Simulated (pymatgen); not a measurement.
# Powder pattern of FeO

FeO is cubic, space group Fm3̄m (No. 225). This is a computed pattern, not a measured one: kinematic X-ray intensities for X-rays of 0.5 Å from 1° to 55°, with B factors of 1.2 to 1.6 Å² and neutral spherical atoms. Lines under 2 % of the strongest are left out.

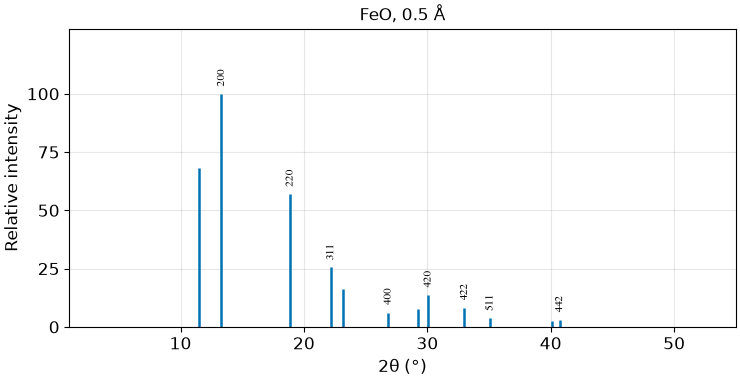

## Questions

1. Which spacing of lattice planes gives the strongest line?
2. Where would the line at 18.88° stand with Cr Kα radiation (2.291 Å)?
3. The line at 18.88° is (220). How long is the edge of the cubic cell?
4. How many lines reach a fifth of the strongest?

## Answers

1. d = λ / (2 sin θ) = 0.5000 / (2 × sin 6.660°) = 2.156 Å; the planes are (200).
2. The spacing stays at 1.524 Å, so sin θ = 2.291 / (2 × 1.524) = 0.7516 and 2θ = 97.5°.
3. a = d√8 = 1.524 × 2.828 = 4.31 Å.
4. Four: at 11.5°, 13.3°, 18.9° and 22.2°.

Measured cost: 2.6 s on 1 thread of Arm Neoverse N1, shared host (pymatgen, X-ray powder pattern, FeO).
